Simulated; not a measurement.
**Field-gradient calculation of PbF2**

System: PbF2 (3 atoms in the cell).
Method: DFT, PBE, plane-wave PAW, default files, scalar-relativistic, no spin polarisation.

It belongs to a series of runs on one base structure; here: cutoff 550 eV at the relaxed positions. Figures and captions count atoms from 1; the log counts them from 0 in places.

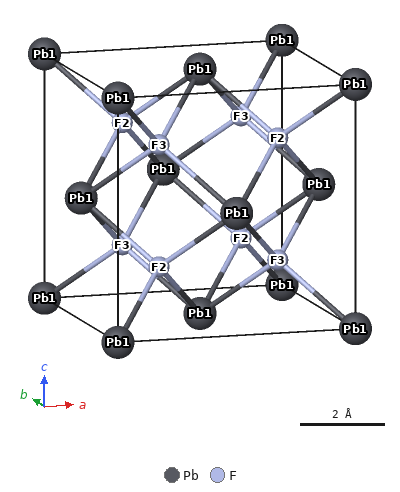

Fig. 1: The structure (ball-and-stick view of the cell 4 times as large as that of the calculation, set on its symmetry axes, seen slightly off an axis; atoms are numbered from 1 in the order of the input). Near neighbours in the crystal (not all of them lie inside the picture): Pb has 8 F at 2.57 Å; F has 4 Pb at 2.57 Å.

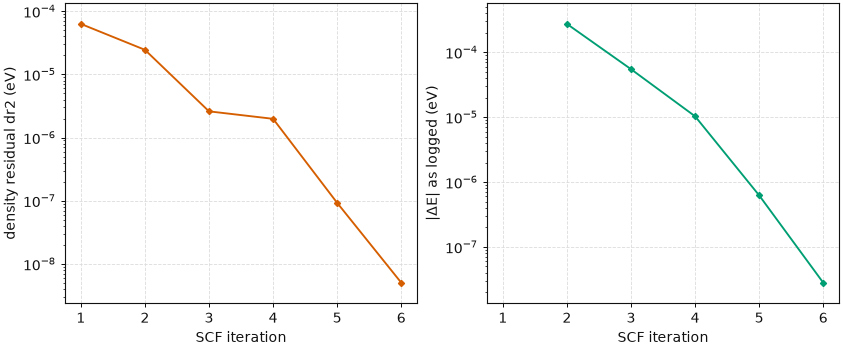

Fig. 2: Convergence of the self-consistent field: density residual dr2 and size of the energy change against the SCF iteration. The residual falls at every step.

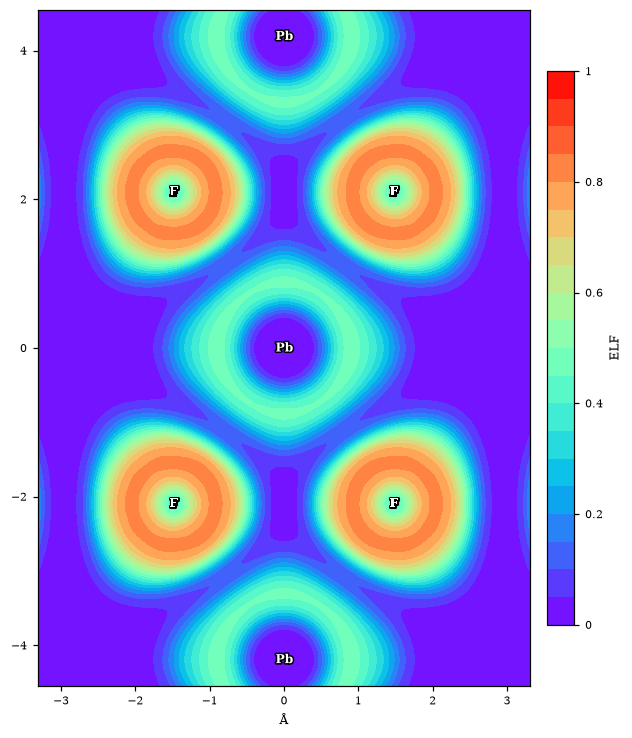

Fig. 3: ELF on the (110) plane of the conventional cell. Atoms in the plane: Pb and F. Pb–F (2.57 Å): the ELF is about 0.15 at the midpoint (ionic bonding with no shared pair). Core electrons are frozen (PAW), so the fields are smoothed inside the atomic spheres.

The input and output of the run follow.

### Input
```yaml
crystal:
  lattice:
    - [0.0, 2.96366, 2.96366]
    - [2.96366, 0.0, 2.96366]
    - [2.96366, 2.96366, 0.0]
  atoms:
    - { symbol: Pb, position: [0.0, 0.0, 0.0] }
    - { symbol: F, position: [0.25, 0.25, 0.25] }
    - { symbol: F, position: [0.75, 0.75, 0.75] }
kpoints:
  mp_grid: { grid: [6, 6, 6] }
scf:
  occupations: { method: fermi_dirac, width: 0.02 }
hamiltonian:
  xc: pbe
  pseudopotentials: { kind: paw }
output:
  forces: true
  stress: true
  populations: true
  efg: { contact_densities: true }
  write_density: true
  write_potential: true
  elf: true
  volumetric_format: npy
basis:
  ecutwfc: 550
```

Launched with:
```bash
dft run input.yaml --threads 1 --pin off --max-ram 3072MiB --backend cpu --events-out ev --progress --plain --runs-dir out
```

### The program's output
```
Pb: output.efg is read without spin–orbit coupling, which moves field gradients at and beside such atoms by some per cent and up to a factor of two; PAW files take it under magnetization.noncollinear and magnetization.spin_orbit
Engine: dft, aarch64-unknown-linux-gnu
Pseudopotentials: kind: paw
Pseudopotential: Pb, paw, valence charge 14, recommended cutoff 420 eV (normal), Pb.paw
Pseudopotential: F, paw, valence charge 7, recommended cutoff 420 eV (normal), F.paw
Functional definition: PBE
  parameter kappa = 0.804
  parameter beta = 0.06672455060314922
  exchange = pbe_x(kappa = kappa, mu = beta*pi^2/3)
  correlation = pbe_c(beta = beta)
Crystal: 3 atoms, lattice volume = 52.061 Å³
Basis set: ecut = 550 eV, 1471 PW (Γ), exchange–correlation on 72×72×72 points (8 copies of the dense FFT grid, shifted against one another)
Bands: 18, of which v1, the nominal top of the filled ones, is band 14 counted from 1 (13 counted from 0)
Symmetry: 48 space group operations
Space group: Fm-3m (ITA 225), of the structure as read, at distance tolerance 3.7e-5 Å
k-points: 16 of 216
Non-local potential: Pb, projectors of the file, l = 0: 2, l = 1: 2, l = 2: 2, l = 3: 2
Non-local potential: F, projectors of the file, l = 0: 2, l = 1: 2, l = 2: 1
PAW form: soft (Blöchl's): semilocal exchange-correlation on the pseudo side does not see the compensation charge
PAW one-centre angular grid: Pb, 590 points (default); XC on 64 Gauss nodes
PAW one-centre angular grid: F, 110 points (default); XC on 64 Gauss nodes
Initial density: superposition of atomic densities (neutral atoms: chi_scale 0, normalization atom), corrected by the library's trained network
Initial wavefunctions: pseudopotential atomic-orbital guess
Functional: x = pbe(κ = 0.804, μ = 0.2195149727645171), c = pbe(β = 0.06672455060314922)
SCF iter   1: F=—  HF=-13524.706247 eV  |F-HF|=—  |Δ(HF+E_count)|=         —  Δρ=7.91e-4  dr2=6.30e-5  ethr=1.77e-3  ⟨swp⟩=5.9  Hψ=1426  notcnv=0
preconditioner: auto → none  [insulator: Δε(μ)=4.439 eV  Ē_g=17.172 eV  σ=0.020 eV  W_gap=1.00  n_scr=14 (ndim 8)  ℏωp=27.2 eV  f_vac=0.132  D(μ)=0.00/eV (n_scr^D=0)  ε∞_Penn≈3.5]
SCF iter   2: F=—  HF=-13524.705974 eV  |F-HF|=—  |Δ(HF+E_count)|=   2.73e-4  Δρ=4.35e-4  dr2=2.45e-5  ethr=2.25e-7  ⟨swp⟩=3.4  Hψ=877  notcnv=0
SCF iter   3: F=—  HF=-13524.706029 eV  |F-HF|=—  |Δ(HF+E_count)|=   5.48e-5  Δρ=1.58e-4  dr2=2.60e-6  ethr=8.74e-8  ⟨swp⟩=2.0  Hψ=544  notcnv=0
SCF iter   4: F=—  HF=-13524.706039 eV  |F-HF|=—  |Δ(HF+E_count)|=   1.03e-5  Δρ=7.80e-5  dr2=1.98e-6  ethr=9.28e-9  ⟨swp⟩=2.0  Hψ=524  notcnv=0
iter 5 did not close the SCF: its close was put off for the readings that it lacked (scf_convergence_deferred on its scf_iter line)
SCF iter   5: F=-13524.706038 eV  HF=-13524.706038 eV  |F-HF|=1.05e-8  |Δ(HF+E_count)|=   6.23e-7  Δρ=1.58e-5  dr2=9.24e-8  ethr=7.06e-9  ⟨swp⟩=2.6  Hψ=457  notcnv=0
SCF iter   6: F=-13524.706039 eV  HF=-13524.706039 eV  |F-HF|=7.46e-10  |Δ(HF+E_count)|=   2.81e-8  Δρ=3.93e-6  dr2=5.03e-9  ethr=3.30e-10  ⟨swp⟩=5.7  Hψ=1814  notcnv=0
SCF 1 converged in 6 iterations: F = -13524.706039 eV  dr2 = 5.03e-9
  greatest PAW one-centre occupation: 0.984 electrons in one spin orbital (limit 2), on the Pb atom at site 0 (counted from 0), in its partial waves of l = 2
SCF converged after 6 iterations
Free energy (F): -13524.706039 eV
Harris-Foulkes:  -13524.706039 eV  (|F-HF|=7.46e-10)
Internal energy: -13524.706039 eV  (E = F + TS)
E sigma→0 (E₀):  -13524.706039 eV
Fermi energy:    7.255469 eV
--- Per-component energies (eV) ---
  E_band       = -122.940424
  E_kinetic    = 698.351713
  E_local      = -2254.039980  (includes V_loc(G=0)·N_el)
  E_nonlocal   = 497.247713
  E_hartree    = 866.192637
  E_xc         = -381.786665
  E_vxc        = -338.328272  (∫ρ·V_xc dr)
  E_paw        = -10801.771731  (= ΣΔE_a)
  E_vpaw       = -458.560789  (= ΣTr[D̂ρ^β])
  E_aug_tail   = 0.000967  (compensation charges beyond the density's cutoff)
  E_ewald      = -2148.900692
  E_smearing   = -0.000000  (= −TS)
  E_closure    = 0.000000  (closes the sum)
  Σ components = -13524.706039   (vs F -13524.706039, Δ=0.00e0)
--- Forces (eV/Å), atoms counted from 1 ---
  atom   1  Pb    -0.00000000    -0.00000000    -0.00000000
  atom   2  F      0.00000000     0.00000000    -0.00000000
  atom   3  F     -0.00000000     0.00000000     0.00000000
  max |Σ_I F_I| component: 2.31e-17 eV/Å
--- Stress (GPa, compression-positive) ---
        2.694283      -0.000000       0.000000
       -0.000000       2.694283       0.000000
        0.000000      -0.000000       2.694283
  P = ⅓ Tr σ = 2.6943 GPa (26.943 kbar)
--- PAW observables at the nuclei: V_zz in 10²¹ V/m², potentials from the cell's mean, atoms counted from 1 ---
  atom   1  Pb V_zz =    -0.000000   η = 0.0000   by run symmetry: forbidden
            electrostatic potential = -17476.884920 V   contact ρ = 16532946.197936 e/Å³
  atom   2  F  V_zz =    -0.000000   η = 0.0000   by run symmetry: forbidden
            electrostatic potential = -740.655158 V   contact ρ = 3128.590438 e/Å³
  atom   3  F  V_zz =    -0.000000   η = 0.0000   by run symmetry: forbidden
            electrostatic potential = -740.655158 V   contact ρ = 3128.590438 e/Å³
--- Band table (eV; the first three rows and the last of 16) ---
  k-point 0: bands = ["-16.0722", "-15.4540", "-9.4146", "-9.4146", "-9.4146", "-9.3567", "-9.3567", "0.3935", "2.5478", "2.5478", "2.5478", "3.0429", "3.0429", "3.0429", "11.8066", "11.8066", "11.8066", "15.6758"]
  k-point 1: bands = ["-16.0204", "-15.5009", "-9.4046", "-9.4046", "-9.3602", "-9.3559", "-9.3559", "-0.0335", "2.3613", "2.4950", "2.4950", "3.0008", "3.0008", "3.6897", "11.0055", "12.0246", "12.0246", "17.0770"]
  k-point 2: bands = ["-15.8966", "-15.6112", "-9.3969", "-9.3969", "-9.3418", "-9.3418", "-9.2557", "-0.6449", "2.1187", "2.3928", "2.3928", "2.9170", "2.9170", "4.6036", "10.2495", "12.4707", "12.4707", "18.2361"]
  k-point 15: bands = ["-15.7670", "-15.7135", "-9.3824", "-9.3423", "-9.3267", "-9.2929", "-9.2210", "-1.3612", "1.3416", "1.8852", "2.8580", "3.4109", "3.5181", "4.9954", "10.2831", "11.9403", "12.5912", "14.8770"]
--- Löwdin populations: 3 sites ---
  site symbol       q [e]
     0     Pb     12.8439
     1      F      7.5382
     2      F      7.5382
  spilling = 0.002851 (of n_electrons = 28.000000)
```

### File populations.tsv
```
# site	symbol	l	j	q
# orbitals = lowdin
# n_electrons = 28.000000
# spilling = 0.002851
0	Pb	0_6S	-	1.941772
0	Pb	1_6P	-	0.904288
0	Pb	2_5D	-	9.997803
1	F	0_2S	-	1.916617
1	F	1_2P	-	5.621540
2	F	0_2S	-	1.916617
2	F	1_2P	-	5.621540
```

### File rho_z.tsv
```
# z_ang	rho[e/angstrom^3]
# format = dft-planar-average/11
# lattice	0.000000000	2.963660000	2.963660000
# lattice	2.963660000	0.000000000	2.963660000
# lattice	2.963660000	2.963660000	0.000000000
# sites	3
# site	82	0.000000000	0.000000000	0.000000000
# site	9	1.481830000	1.481830000	1.481830000
# site	9	4.445490000	4.445490000	4.445490000
0.000000	8.125085e-1
0.116424	8.004153e-1
0.232847	7.686261e-1
0.349271	7.300699e-1
0.465694	7.016089e-1
0.582118	6.947846e-1
0.698541	7.084933e-1
0.814965	7.290150e-1
0.931388	7.365104e-1
1.047812	7.137805e-1
1.164236	6.528782e-1
1.280659	5.578935e-1
1.397083	4.440083e-1
1.513506	3.319231e-1
1.629930	2.390834e-1
1.746353	1.731143e-1
1.862777	1.318614e-1
1.979201	1.094501e-1
2.095624	1.022443e-1
2.212048	1.094501e-1
2.328471	1.318614e-1
2.444895	1.731143e-1
2.561318	2.390834e-1
2.677742	3.319231e-1
2.794165	4.440083e-1
2.910589	5.578935e-1
3.027013	6.528782e-1
3.143436	7.137805e-1
3.259860	7.365104e-1
3.376283	7.290150e-1
3.492707	7.084933e-1
3.609130	6.947846e-1
3.725554	7.016089e-1
3.841977	7.300699e-1
3.958401	7.686261e-1
4.074825	8.004153e-1
```

### File v_z.tsv
```
# z_ang	v_es[eV]	v_tot[eV]
# format = dft-planar-average/11
# xc	pbe
# density_cutoff_ev	2200
# datasets	Pb=:simpson_from_first_knot:soft	F=:simpson_from_first_knot:soft
# lattice	0.000000000	2.963660000	2.963660000
# lattice	2.963660000	0.000000000	2.963660000
# lattice	2.963660000	2.963660000	0.000000000
# sites	3
# site	82	0.000000000	0.000000000	0.000000000
# site	9	1.481830000	1.481830000	1.481830000
# site	9	4.445490000	4.445490000	4.445490000
0.000000	4.245506e-1	-1.107822e1
0.116424	4.526063e-1	-1.104919e1
0.232847	3.413837e-1	-1.114118e1
0.349271	2.995044e-2	-1.140200e1
0.465694	-2.486030e-1	-1.157768e1
0.582118	-2.984608e-1	-1.144536e1
0.698541	-2.675438e-2	-1.091944e1
0.814965	6.177922e-1	-9.949232e0
0.931388	1.619246e0	-8.565106e0
1.047812	2.841856e0	-6.917067e0
1.164236	4.101438e0	-5.174337e0
1.280659	5.279052e0	-3.482739e0
1.397083	6.365882e0	-1.841577e0
1.513506	7.415458e0	-2.139043e-1
1.629930	8.461762e0	1.296590e0
1.746353	9.447639e0	2.685599e0
1.862777	1.021617e1	3.881218e0
1.979201	1.058008e1	4.488109e0
2.095624	1.063223e1	4.575566e0
2.212048	1.058008e1	4.488109e0
2.328471	1.021617e1	3.881218e0
2.444895	9.447639e0	2.685599e0
2.561318	8.461762e0	1.296590e0
2.677742	7.415458e0	-2.139043e-1
2.794165	6.365882e0	-1.841577e0
2.910589	5.279052e0	-3.482739e0
3.027013	4.101438e0	-5.174337e0
3.143436	2.841856e0	-6.917067e0
3.259860	1.619246e0	-8.565106e0
3.376283	6.177922e-1	-9.949232e0
3.492707	-2.675438e-2	-1.091944e1
3.609130	-2.984608e-1	-1.144536e1
3.725554	-2.486030e-1	-1.157768e1
3.841977	2.995044e-2	-1.140200e1
3.958401	3.413837e-1	-1.114118e1
4.074825	4.526063e-1	-1.104919e1
```

### Summary

| quantity | value |
| --- | --- |
| outcome | converged |
| space group (tolerance 0.01 Å) | Fm-3m (225) |
| electrons treated | 28 |
| free energy | −13524.7060 eV |
| Fermi energy | 7.255 eV |
| gap on the k-point mesh | 4.44 eV |
| pressure | 2.69 GPa |
| field gradient V_zz (10²¹ V/m²) | zero at all sites |
| largest force (length of the vector) | under 0.001 eV/Å |
| hardware | 1 thread of Arm Neoverse V2, 24 GiB of memory available, shared host |
| wall time | 3.4 s |
| peak memory | 0.39 GiB |

### Notes

Warnings of the run: the field gradients leave out spin–orbit coupling. Spin–orbit coupling is left out, which matters for Pb.
